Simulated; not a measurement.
**Run report: Si₆C, geometry relaxation (part 1 of 3)**

Si₆C (slab, 7 atoms in the cell), computed with DFT PBE, scalar-relativistic, plane waves, PAW, PAW set soft_1, spin-polarised.

The structure derives from an entry of the Crystallography Open Database. The input holds or restrains some coordinates. Forces given for the steps count only the free coordinates.

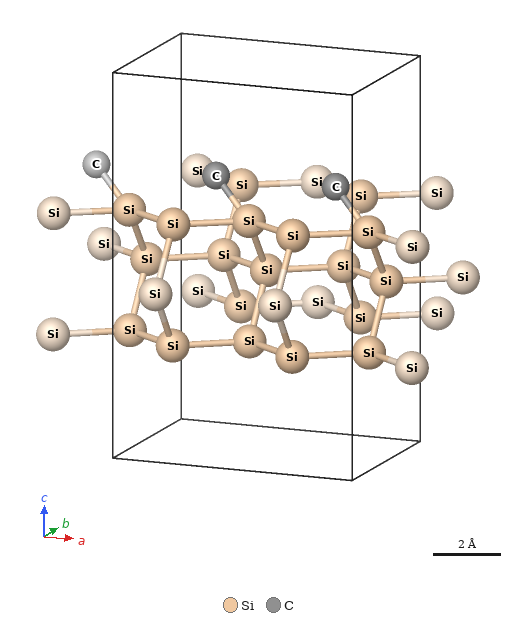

*The structure as given in the input (ball-and-stick view of the 2 × 1 repeat of the cell, with the vacuum cut short, seen slightly off an axis; neighbours outside the cell are drawn fainter). An atom can appear more than once, as a periodic image.*

## Input
```yaml
crystal:
  lattice:
    - [3.8675355695, 0.0, 0.0]
    - [0.0, 5.4695212554, 0.0]
    - [0.0, 0.0, 19.2238421873]
  atoms:
    - { symbol: Si, position: [0.5, 0.0, 0.2080749499] }
    - { symbol: Si, position: [0.0, 0.25, 0.2080749499] }
    - { symbol: Si, position: [0.0, 0.5024402184, 0.3062861] }
    - { symbol: Si, position: [0.5, 0.7475597816, 0.3062861] }
    - { symbol: Si, position: [0.5, 0.0098635014, 0.401784519] }
    - { symbol: Si, position: [0.0, 0.2401364986, 0.401784519] }
    - { symbol: C, position: [0.6666666667, 0.3431968348, 0.4621830387], spin: 2.0 }
basis:
  ecutwfc: 420
kpoints:
  mp_grid: { grid: [7, 5, 1] }
hamiltonian:
  xc: pbe
  pseudopotentials: { kind: paw, paw: { folder: soft_1 } }
scf:
  occupations: { method: gaussian, width: 0.05 }
output:
  forces: true
  eigenvalues: true
  populations: true
  write_density: true
  write_potential: true
  elf: true
  volumetric_format: npy
magnetization:
  spin_polarized: true
relax:
  adjacent_minimum: "off"
  f_tol: 0.025
  max_steps: 16
  constraints: [{ sites: [0, 1, 2, 3, 4, 5] }, { sites: [6], fix: xy }]
efield:
  axis: 3
  dipole_correction: true
  ramp_width: 0.04
```

Run on 2 threads of Arm Neoverse V1, 24 GiB of memory available, shared host.

Launch command:
```bash
dft run input.yaml --threads 2 --pin off --max-ram 6144MiB --backend cpu --events-out ev --progress --plain --runs-dir out
```

## Output
```
Engine: dft, aarch64-unknown-linux-gnu
Pseudopotentials: kind: paw
Pseudopotential: Si, paw, valence charge 4, recommended cutoff 420 eV (normal), [file]
Pseudopotential: C, paw, valence charge 4, recommended cutoff 420 eV (normal), [file]
Functional definition: PBE
  parameter kappa = 0.804
  parameter beta = 0.06672455060314922
  exchange = pbe_x(kappa = kappa, mu = beta*pi^2/3)
  correlation = pbe_c(beta = beta)
Crystal: 7 atoms, lattice volume = 406.653 Å³
Basis set: ecut = 420 eV, 7971 PW (Γ), exchange–correlation on 54×80×270 points (8 copies of the dense FFT grid, shifted against one another)
Bands: 22, of which v1, the nominal top of the filled ones, is band 14 counted from 1 (13 counted from 0)
Symmetry: 1 space group operations
k-points: 18 of 35 (time reversal used)
Non-local potential: Si, projectors of the file, l = 0: 2, l = 1: 2, l = 2: 1
Non-local potential: C, projectors of the file, l = 0: 2, l = 1: 2, l = 2: 1
PAW form: soft (Blöchl's): semilocal exchange-correlation on the pseudo side does not see the compensation charge
PAW one-centre angular grid: Si, 110 points (default); XC on 64 Gauss nodes
PAW one-centre angular grid: C, 110 points (default); XC on 64 Gauss nodes
Initial density: superposition of atomic densities (neutral atoms: chi_scale 0, normalization atom)
Starting moments: Σ|m| = 2 μB on 1 of 7 sites
Initial wavefunctions: pseudopotential atomic-orbital guess
Functional: x = pbe(κ = 0.804, μ = 0.2195149727645171), c = pbe(β = 0.06672455060314922)
SCF iter   1: F=—  HF=-4058.783061 eV  |F-HF|=—  |Δ(HF+E_count)|=         —  Δρ=2.43e-2 (↑1.33e-2 ↓2.43e-2)  dr2=1.44e1  dr2_m=2.84e-1  M=0.910 μB ∫|m|=1.360 μB  β_m=0.30  ethr=3.10e-3  p=0.000 e·Å  D=3.04e-8 V/Å  ΔV_dip=-0.00 eV  dr2_dipole=3.46e0  V_vac-E_F(+/−)=6.45/6.45 eV  ⟨swp⟩=12.4  Hψ=6938  notcnv=0  defer=10
efield: sawtooth ramp at fractional position 0.8151 (placed from the atoms, in the widest stretch of the axis that holds none; the zero of the levels goes with the place), width 0.0400; the density the first Hamiltonian is built on has a dipole p = 0.000 e·Å; the dipole correction subtracts the counter field D = 3.04e-8 V/Å, which shifts the + side's vacuum level by -0.00 eV against the − side's; the planar-averaged density in the ramp window peaks in size at 5.3e-8 e/Å³
preconditioner: auto → Resta (q_TF=auto, 1.747 Å⁻¹)  ε∞=2.6  [insulator: Δε(μ)=0.083 eV  Ē_g=7.662 eV  σ=0.050 eV  W_gap=0.58  n_scr=34 (ndim 8)  ℏωp=9.7 eV  f_vac=0.543  D(μ)=3.37/eV (n_scr^D=12)  ε∞_Penn≈2.6  vacuum switching on, ρ_ref=4.3e-3 e/Å³]
spin=Collinear: Resta preconditioning applied to the charge; magnetization (m = ρ↑ − ρ↓) channel mixes plain (no charge-response kernel on spin).
SCF iter   2: F=—  HF=-4061.130700 eV  |F-HF|=—  |Δ(HF+E_count)|=    2.35e0  Δρ=2.44e-2 (↑2.44e-2 ↓1.44e-2)  dr2=5.33e1  dr2_m=2.73e-1  M=1.175 μB ∫|m|=1.247 μB  β_m=0.30  ethr=3.10e-3  p=-0.487 e·Å  D=-2.17e-1 V/Å  ΔV_dip=4.16 eV  dr2_dipole=2.11e1  V_vac-E_F(+/−)=7.84/3.67 eV  ⟨swp⟩=4.6  Hψ=2143  notcnv=0  defer=80  κ⁻¹=1.0e0(r=1)
preconditioner: auto → LDOS  [metal: Δε(μ)=0.015 eV  Ē_g=7.574 eV  σ=0.050 eV  W_gap=0.17  n_scr=34 (ndim 8)  ℏωp=9.7 eV  f_vac=0.547  D(μ)=4.19/eV (n_scr^D=18)]
spin=Collinear: LDOS preconditioning applied to the charge; magnetization (m = ρ↑ − ρ↓) channel mixes plain (no charge-response kernel on spin).
SCF iter   3: F=—  HF=-4057.852465 eV  |F-HF|=—  |Δ(HF+E_count)|=    3.28e0  Δρ=1.27e-2 (↑9.54e-3 ↓1.27e-2)  dr2=2.02e0  dr2_m=1.90e-1  M=0.512 μB ∫|m|=1.117 μB  β_m=0.30  ethr=3.10e-3  p=-0.152 e·Å  D=-6.75e-2 V/Å  ΔV_dip=1.30 eV  dr2_dipole=1.52e-1  V_vac-E_F(+/−)=6.76/5.46 eV  ⟨swp⟩=3.8  Hψ=2004  notcnv=0  defer=89  κ⁻¹=1.6e-3(r=2)
SCF iter   4: F=—  HF=-4057.637697 eV  |F-HF|=—  |Δ(HF+E_count)|=   2.15e-1  Δρ=8.55e-3 (↑4.69e-3 ↓8.55e-3)  dr2=6.13e-1  dr2_m=1.12e-1  M=0.561 μB ∫|m|=1.042 μB  β_m=0.30  ethr=3.10e-3  p=-0.107 e·Å  D=-4.75e-2 V/Å  ΔV_dip=0.91 eV  dr2_dipole=9.91e-2  V_vac-E_F(+/−)=6.11/5.20 eV  ⟨swp⟩=3.2  Hψ=1443  notcnv=0  defer=83  κ⁻¹=1.0e-3(r=3)
SCF iter   5: F=—  HF=-4057.638682 eV  |F-HF|=—  |Δ(HF+E_count)|=   9.85e-4  Δρ=5.25e-3 (↑5.25e-3 ↓4.70e-3)  dr2=9.39e-2  dr2_m=8.40e-2  M=0.485 μB ∫|m|=0.980 μB  β_m=0.30  ethr=2.19e-3  p=-0.132 e·Å  D=-5.87e-2 V/Å  ΔV_dip=1.13 eV  dr2_dipole=2.38e-2  V_vac-E_F(+/−)=6.02/4.89 eV  ⟨swp⟩=1.9  Hψ=956  notcnv=0  defer=77  κ⁻¹=1.2e-4(r=4)
SCF iter   6: F=—  HF=-4057.679311 eV  |F-HF|=—  |Δ(HF+E_count)|=   4.06e-2  Δρ=4.00e-3 (↑3.60e-3 ↓4.00e-3)  dr2=1.80e-2  dr2_m=5.22e-2  M=0.476 μB ∫|m|=0.953 μB  β_m=0.30  ethr=3.35e-4  p=-0.114 e·Å  D=-5.07e-2 V/Å  ΔV_dip=0.97 eV  dr2_dipole=4.10e-3  V_vac-E_F(+/−)=5.84/4.87 eV  ⟨swp⟩=2.6  Hψ=1167  notcnv=0  defer=79  κ⁻¹=3.2e-5(r=5)
SCF iter   7: F=—  HF=-4057.708510 eV  |F-HF|=—  |Δ(HF+E_count)|=   2.92e-2  Δρ=3.29e-3 (↑3.29e-3 ↓3.10e-3)  dr2=5.35e-3  dr2_m=3.76e-2  M=0.426 μB ∫|m|=0.920 μB  β_m=0.30  ethr=6.43e-5  p=-0.117 e·Å  D=-5.23e-2 V/Å  ΔV_dip=1.00 eV  dr2_dipole=6.84e-4  V_vac-E_F(+/−)=5.81/4.81 eV  ⟨swp⟩=2.6  Hψ=1223  notcnv=0  defer=79  κ⁻¹=2.0e-6(r=6)
SCF iter   8: F=—  HF=-4057.727875 eV  |F-HF|=—  |Δ(HF+E_count)|=   1.94e-2  Δρ=2.64e-3 (↑2.62e-3 ↓2.64e-3)  dr2=3.47e-4  dr2_m=2.57e-2  M=0.398 μB ∫|m|=0.897 μB  β_m=0.80  ethr=1.91e-5  p=-0.117 e·Å  D=-5.20e-2 V/Å  ΔV_dip=1.00 eV  dr2_dipole=1.05e-6  V_vac-E_F(+/−)=5.76/4.76 eV  ⟨swp⟩=2.6  Hψ=1303  notcnv=0  defer=79
Mixer restart at iter 8: flushing history
spin-set hold released at iteration 8 (site moments contracting): the magnetisation degrees of freedom join the quasi-Newton model from the next iteration; the mixer history was flushed
SCF iter   9: F=—  HF=-4057.756530 eV  |F-HF|=—  |Δ(HF+E_count)|=   2.87e-2  Δρ=1.55e-3 (↑1.55e-3 ↓1.46e-3)  dr2=8.49e-4  dr2_m=8.34e-3  M=0.324 μB ∫|m|=0.855 μB  β_m=0.50  ethr=1.24e-6  p=-0.117 e·Å  D=-5.23e-2 V/Å  ΔV_dip=1.00 eV  dr2_dipole=5.08e-5  V_vac-E_F(+/−)=5.75/4.75 eV  ⟨swp⟩=3.0  Hψ=1853  notcnv=0  defer=79
density mixer auto → msr1: a metal under ldos (density of states about μ 0.93 of a free-electron gas's, 34 screened modes)
SCF iter  10: F=—  HF=-4057.773341 eV  |F-HF|=—  |Δ(HF+E_count)|=   1.68e-2  Δρ=6.18e-4 (↑6.18e-4 ↓4.90e-4)  dr2=5.63e-4  dr2_m=1.10e-3  M=0.208 μB ∫|m|=0.824 μB  β_m=0.75  ethr=1.24e-6  p=-0.119 e·Å  D=-5.32e-2 V/Å  ΔV_dip=1.02 eV  dr2_dipole=7.31e-7  V_vac-E_F(+/−)=5.75/4.73 eV  ⟨swp⟩=3.4  Hψ=2095  notcnv=0  defer=77
SCF iter  11: F=—  HF=-4057.779933 eV  |F-HF|=—  |Δ(HF+E_count)|=   6.59e-3  Δρ=5.33e-4 (↑5.33e-4 ↓4.25e-4)  dr2=5.95e-4  dr2_m=8.27e-4  M=0.106 μB ∫|m|=0.868 μB  β_m=0.88  ethr=1.24e-6  p=-0.122 e·Å  D=-5.43e-2 V/Å  ΔV_dip=1.04 eV  dr2_dipole=1.08e-4  V_vac-E_F(+/−)=5.75/4.71 eV  ⟨swp⟩=3.4  Hψ=1804  notcnv=0  defer=77
SCF iter  12: F=—  HF=-4057.783642 eV  |F-HF|=—  |Δ(HF+E_count)|=   3.71e-3  Δρ=5.00e-4 (↑5.00e-4 ↓3.97e-4)  dr2=6.98e-4  dr2_m=7.25e-4  M=0.048 μB ∫|m|=0.922 μB  β_m=0.94  ethr=1.24e-6  p=-0.123 e·Å  D=-5.49e-2 V/Å  ΔV_dip=1.06 eV  dr2_dipole=1.32e-4  V_vac-E_F(+/−)=5.76/4.71 eV  ⟨swp⟩=2.9  Hψ=1512  notcnv=0  defer=77
SCF iter  13: F=—  HF=-4057.789477 eV  |F-HF|=—  |Δ(HF+E_count)|=   5.83e-3  Δρ=2.55e-4 (↑2.40e-4 ↓2.55e-4)  dr2=3.84e-4  dr2_m=1.81e-4  M=-0.007 μB ∫|m|=1.050 μB  β_m=0.97  ethr=1.24e-6  p=-0.126 e·Å  D=-5.60e-2 V/Å  ΔV_dip=1.08 eV  dr2_dipole=2.51e-5  V_vac-E_F(+/−)=5.79/4.71 eV  ⟨swp⟩=3.0  Hψ=1863  notcnv=0  defer=77
SCF iter  14: F=—  HF=-4057.790041 eV  |F-HF|=—  |Δ(HF+E_count)|=   5.65e-4  Δρ=1.86e-4 (↑1.53e-4 ↓1.86e-4)  dr2=1.88e-4  dr2_m=9.82e-5  M=0.003 μB ∫|m|=1.091 μB  β_m=0.98  ethr=1.24e-6  p=-0.126 e·Å  D=-5.62e-2 V/Å  ΔV_dip=1.08 eV  dr2_dipole=3.19e-5  V_vac-E_F(+/−)=5.78/4.70 eV  ⟨swp⟩=2.0  Hψ=1280  notcnv=0  defer=77
SCF iter  15: F=—  HF=-4057.790134 eV  |F-HF|=—  |Δ(HF+E_count)|=   9.27e-5  Δρ=1.51e-4 (↑1.41e-4 ↓1.51e-4)  dr2=1.10e-4  dr2_m=7.46e-5  M=0.017 μB ∫|m|=1.103 μB  β_m=0.99  ethr=6.71e-7  p=-0.127 e·Å  D=-5.63e-2 V/Å  ΔV_dip=1.08 eV  dr2_dipole=3.06e-5  V_vac-E_F(+/−)=5.78/4.70 eV  ⟨swp⟩=2.0  Hψ=1243  notcnv=0  defer=77
SCF iter  16: F=—  HF=-4057.790808 eV  |F-HF|=—  |Δ(HF+E_count)|=   6.74e-4  Δρ=6.89e-5 (↑6.46e-5 ↓6.89e-5)  dr2=4.96e-5  dr2_m=1.33e-5  M=0.018 μB ∫|m|=1.194 μB  β_m=1.00  ethr=3.94e-7  p=-0.128 e·Å  D=-5.68e-2 V/Å  ΔV_dip=1.09 eV  dr2_dipole=1.10e-5  V_vac-E_F(+/−)=5.78/4.69 eV  ⟨swp⟩=3.0  Hψ=1695  notcnv=0  defer=77
SCF iter  17: F=—  HF=-4057.790828 eV  |F-HF|=—  |Δ(HF+E_count)|=   1.99e-5  Δρ=5.31e-5 (↑5.31e-5 ↓4.78e-5)  dr2=7.70e-6  dr2_m=8.63e-6  M=0.021 μB ∫|m|=1.194 μB  β_m=0.97  ethr=5.58e-8  p=-0.128 e·Å  D=-5.69e-2 V/Å  ΔV_dip=1.09 eV  dr2_dipole=2.32e-7  V_vac-E_F(+/−)=5.78/4.68 eV  ⟨swp⟩=22.4  Hψ=10298  notcnv=0
SCF iter  18: F=—  HF=-4057.790875 eV  |F-HF|=—  |Δ(HF+E_count)|=   4.70e-5  Δρ=1.17e-5 (↑1.17e-5 ↓1.08e-5)  dr2=9.51e-7  dr2_m=3.87e-7  M=0.020 μB ∫|m|=1.211 μB  β_m=0.98  ethr=2.75e-8  p=-0.128 e·Å  D=-5.69e-2 V/Å  ΔV_dip=1.09 eV  dr2_dipole=8.02e-8  V_vac-E_F(+/−)=5.78/4.68 eV  ⟨swp⟩=17.6  Hψ=9205  notcnv=0
SCF iter  19: F=—  HF=-4057.790877 eV  |F-HF|=—  |Δ(HF+E_count)|=   1.54e-6  Δρ=5.85e-6 (↑5.34e-6 ↓5.85e-6)  dr2=2.49e-7  dr2_m=1.02e-7  M=0.020 μB ∫|m|=1.213 μB  β_m=0.99  ethr=3.40e-9  p=-0.128 e·Å  D=-5.69e-2 V/Å  ΔV_dip=1.09 eV  dr2_dipole=4.53e-8  V_vac-E_F(+/−)=5.78/4.68 eV  ⟨swp⟩=13.5  Hψ=7010  notcnv=0
SCF iter  20: F=—  HF=-4057.790877 eV  |F-HF|=—  |Δ(HF+E_count)|=   3.48e-7  Δρ=3.65e-6 (↑3.53e-6 ↓3.65e-6)  dr2=5.78e-8  dr2_m=4.25e-8  M=0.020 μB ∫|m|=1.213 μB  β_m=1.00  ethr=8.89e-10  p=-0.128 e·Å  D=-5.69e-2 V/Å  ΔV_dip=1.09 eV  dr2_dipole=1.06e-11  V_vac-E_F(+/−)=5.78/4.68 eV  ⟨swp⟩=11.7  Hψ=6018  notcnv=0
SCF iter  21: F=-4057.790877 eV  HF=-4057.790877 eV  |F-HF|=1.40e-8  |Δ(HF+E_count)|=   2.48e-7  Δρ=1.68e-6 (↑1.68e-6 ↓1.42e-6)  dr2=1.58e-8  dr2_m=7.47e-9  M=0.020 μB ∫|m|=1.215 μB  ethr=2.06e-10  p=-0.128 e·Å  D=-5.69e-2 V/Å  ΔV_dip=1.09 eV  dr2_dipole=2.39e-11  V_vac-E_F(+/−)=5.78/4.68 eV  ⟨swp⟩=12.9  Hψ=6823  notcnv=0
SCF 1 converged in 21 iterations: F = -4057.790877 eV  dr2 = 1.58e-8
  greatest PAW one-centre occupation: 0.734 electrons in one spin orbital (limit 2), on the C atom at site 6 (counted from 0), in its partial waves of l = 0
relax step   1: F+E_penalty+E_count = -4057.79087734 eV  Δ(F+E_penalty+E_count) = +0.000e0 eV  max|allowed force component| = 1.359e0 eV/Å  Δτ_max = 0.0000 Å  (21 SCF iters, dr2 threshold 1.56e-5 eV, accepted)
Initial density: handed on by an earlier stage of this run
Starting moments: Σ|m| = 2 μB on 1 of 7 sites; this step starts from the density that it was given
Initial wavefunctions: those handed on with the density
iter 1 solved again at ethr=3.69e-4 eV; its pass at ethr=3.10e-3 eV (dr2=1.03e-1 eV) is discarded
```

Run time: the PBE relaxation behind this (7 atoms in its input) took 3.1 min on 2 threads of Arm Neoverse V1. The machine was shared, and the program was a development build.
